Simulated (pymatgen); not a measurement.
# TiH in two crystal structures

TiH is shown here in two structures: cubic Fm3̄m with a = 4.179 Å, and tetragonal P4₂/mmc with a = 2.947 Å and c = 4.568 Å; both cells were computed by DFT. Both patterns are computed, not measured: kinematic X-ray intensities for Cu Kα radiation (1.5418 Å) from 0° to 95°, with the atoms at rest and neutral spherical atoms. Lines under 1 % of the strongest are left out.

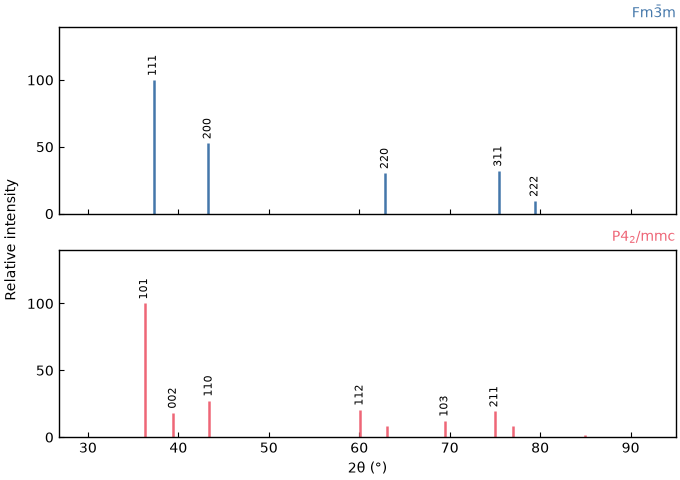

A line at 37.26° (100 %) points to Fm3̄m: P4₂/mmc has none within 0.6° of it. A line at 36.27° (100 %) points to P4₂/mmc: Fm3̄m has none within 0.6° of it. The Fm3̄m form takes 9.1 Å³ an atom, the P4₂/mmc form 9.9 Å³. The simulation doesn't tell which of the two is stable.

Measured cost of the runs behind these results (pymatgen, X-ray powder pattern, TiH): 2 runs, 1.6 to 1.9 s each, on 1 thread of Arm Neoverse V2, shared host.
